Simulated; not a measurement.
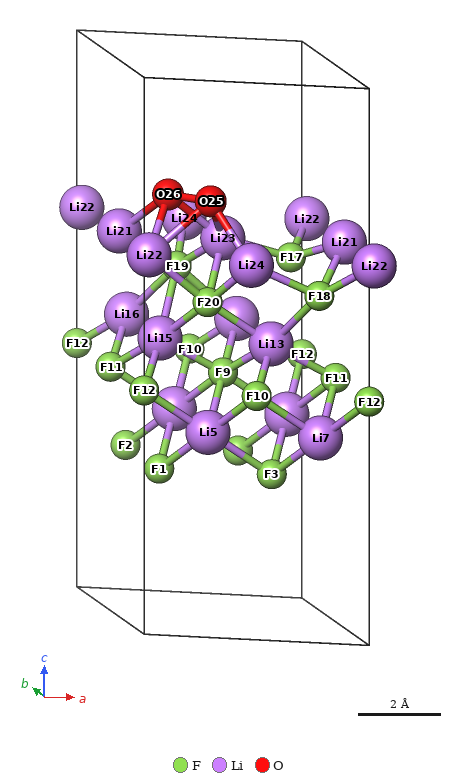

*The input geometry (ball-and-stick view of the cell of the calculation, with the vacuum cut short, seen slightly off an axis; atoms are numbered from 1 in the order of the input).*

**Single-point calculation, with input and output: Li$_{6}$OF$_{6}$ (part 1 of 4)**

Li$_{6}$OF$_{6}$ (slab, 26 atoms in the cell), computed with DFT PBE+D3(BJ), scalar-relativistic, plane waves, PAW, spin-polarised.

The structure derives from an entry of the Crystallography Open Database. It belongs to a series of runs on one base structure; here: the whole at its places in the relaxed adsorbed structure. Figures and captions count atoms from 1; the log counts them from 0 in places.

## Input
```yaml
crystal:
  lattice:
    - [5.6574267954, 0.0, 0.0]
    - [-2.8287133977, 4.8994753248, 0.0]
    - [0.0, 0.0, 23.7740870441]
  atoms:
    - { symbol: F, position: [0.1666666667, 0.3333333333, 0.336500829], spin: 0.39 }
    - { symbol: F, position: [0.1666666667, 0.8333333333, 0.336500829], spin: 0.39 }
    - { symbol: F, position: [0.6666666667, 0.3333333333, 0.336500829], spin: 0.39 }
    - { symbol: F, position: [0.6666666667, 0.8333333333, 0.336500829], spin: 0.39 }
    - { symbol: Li, position: [0.3333333333, 0.1666666667, 0.385075456] }
    - { symbol: Li, position: [0.3333333333, 0.6666666667, 0.385075456] }
    - { symbol: Li, position: [0.8333333333, 0.1666666667, 0.385075456] }
    - { symbol: Li, position: [0.8333333333, 0.6666666667, 0.385075456] }
    - { symbol: F, position: [0.5, 0.5, 0.4336500829] }
    - { symbol: F, position: [0.5, 0.0, 0.4336500829] }
    - { symbol: F, position: [0.0, 0.5, 0.4336500829] }
    - { symbol: F, position: [0.0, 0.0, 0.4336500829] }
    - { symbol: Li, position: [0.6621180269, 0.3276721589, 0.4741969192] }
    - { symbol: Li, position: [0.661990764, 0.8380691642, 0.4755126182] }
    - { symbol: Li, position: [0.16930649, 0.3306183201, 0.4743950428] }
    - { symbol: Li, position: [0.1723263684, 0.8378782341, 0.4741880225] }
    - { symbol: F, position: [0.8471337897, 0.6530952262, 0.5514184448] }
    - { symbol: F, position: [0.82401932, 0.1533918923, 0.5354452712] }
    - { symbol: F, position: [0.3467921072, 0.6762431743, 0.5355083786] }
    - { symbol: F, position: [0.331989179, 0.1681898104, 0.5222615667] }
    - { symbol: Li, position: [0.0300704482, 0.4699760944, 0.5787538791] }
    - { symbol: Li, position: [0.0246400823, 0.0086524914, 0.5765721197] }
    - { symbol: Li, position: [0.4916016226, 0.4758288434, 0.5766394808] }
    - { symbol: Li, position: [0.4819753827, 0.0182704181, 0.5704358744] }
    - { symbol: O, position: [0.3427848811, 0.1576200104, 0.6292561874], spin: -0.19 }
    - { symbol: O, position: [0.1968847981, 0.3031302418, 0.627491204], spin: -0.17 }
basis:
  ecutwfc: 420
kpoints:
  mp_grid: { grid: [3, 3, 1] }
hamiltonian:
  xc: pbe
  dispersion: d3bj
scf:
  occupations: { method: gaussian, width: 0.05 }
output:
  forces: true
  eigenvalues: true
  populations: true
  write_density: true
  volumetric_format: npy
magnetization:
  spin_polarized: true
efield:
  axis: 3
  dipole_correction: true
  ramp_width: 0.04
```

Launch command:
```bash
dft run input.yaml --threads 4 --pin off --max-ram 10240MiB --backend cpu --events-out ev --progress --plain --runs-dir out
```

## Output
```
Engine: dft, aarch64-unknown-linux-gnu
Pseudopotentials: kind: paw
Pseudopotential: F, paw, valence charge 7, recommended cutoff 420 eV (normal), F.paw
Pseudopotential: Li, paw, valence charge 3, recommended cutoff 420 eV (normal), Li.paw
Pseudopotential: O, paw, valence charge 6, recommended cutoff 420 eV (normal), O.paw
Functional definition: PBE
  parameter kappa = 0.804
  parameter beta = 0.06672455060314922
  exchange = pbe_x(kappa = kappa, mu = beta*pi^2/3)
  correlation = pbe_c(beta = beta)
Crystal: 26 atoms, lattice volume = 658.980 Å³
Basis set: ecut = 420 eV, 12847 PW (Γ), exchange–correlation on 80×80×320 points (8 copies of the dense FFT grid, shifted against one another)
Bands: 93, of which v1, the nominal top of the filled ones, is band 66 counted from 1 (65 counted from 0)
Symmetry: 1 space group operations
k-points: 5 of 9 (time reversal used)
Non-local potential: F, projectors of the file, l = 0: 2, l = 1: 2, l = 2: 1
Non-local potential: Li, projectors of the file, l = 0: 3, l = 1: 2, l = 2: 1
Non-local potential: O, projectors of the file, l = 0: 2, l = 1: 2, l = 2: 1
PAW form: soft (Blöchl's): semilocal exchange-correlation on the pseudo side does not see the compensation charge
PAW one-centre angular grid: F, 110 points (default); XC on 64 Gauss nodes
PAW one-centre angular grid: Li, 110 points (default); XC on 64 Gauss nodes
PAW one-centre angular grid: O, 110 points (default); XC on 64 Gauss nodes
Initial density: superposition of atomic densities (neutral atoms: chi_scale 0, normalization atom)
Starting moments: Σ|m| = 1.92 μB on 6 of 26 sites
Initial wavefunctions: pseudopotential atomic-orbital guess
Functional: x = pbe(κ = 0.804, μ = 0.2195149727645171), c = pbe(β = 0.06672455060314922)
```

Run time: the PBE+D3(BJ) single point behind this (26 atoms in its input) needed 55 s of wall time on 4 threads of Arm Neoverse V2, with a peak memory of 1.7 GiB. The host was shared, and the program was a development build.
